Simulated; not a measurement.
# Density of states and valence spectrum of HfNCl monolayer compressed by 1 %

HfNCl monolayer compressed by 1 %, with a = 3.529 Å in the plane. Computed with PBEsol (a plane-wave cutoff of 420 eV and 12 × 12 × 1 k-points). Each shell's density of states is weighted with its atomic cross section and broadened (Gaussian of 0.35 eV, Lorentzian of 0.05 eV growing by 0.08 eV per eV of depth). Atoms further below the surface count less.

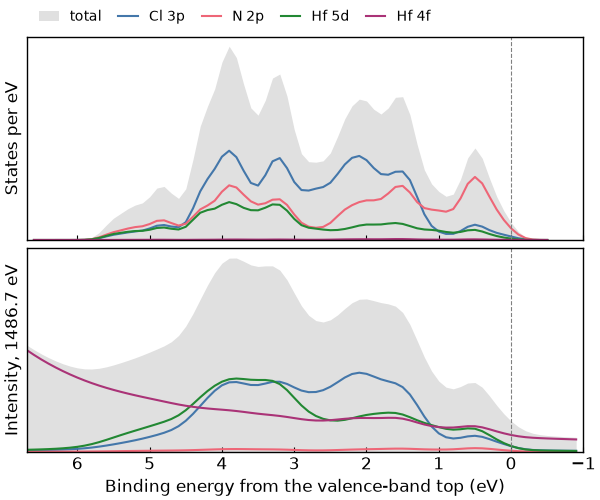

Of the filled states in the plot 34 % are N 2p, but they give 2 % of the intensity that these states yield at 1486.7 eV, since their cross section per electron is small. In the plot the spectrum peaks at 0.5 eV (a mix, Hf 4f first with 37 %), 2.0 eV (Cl 3p, 51 %) and 3.8 eV (a mix, Hf 5d first with 38 %). Another strong line lies outside the plot: Hf 4f at 10.7 eV. Measured levels of such inner shells lie deeper. Spin–orbit coupling, left out here, splits the Hf 4f line. With the lifetime broadening chosen here, its tail reaches into the plot and counts in the shares. Deeper filled states (mostly N 2s, near 12.9 eV and mostly Cl 3s, near 14.7 eV) aren't shown.

Kohn–Sham levels stand in for ionisation energies here, which is an approximation. Spin–orbit coupling is left out; it splits the Hf 4f level in two, over 1 eV apart. PBEsol also puts this level too high.

Run time: 33 s on 4 threads of AMD EPYC (Zen 3), shared host (SCF, states at listed k-points and DOS, PBEsol, HfNCl, 6 atoms, k-mesh 12×12×1, cutoff 420 eV).
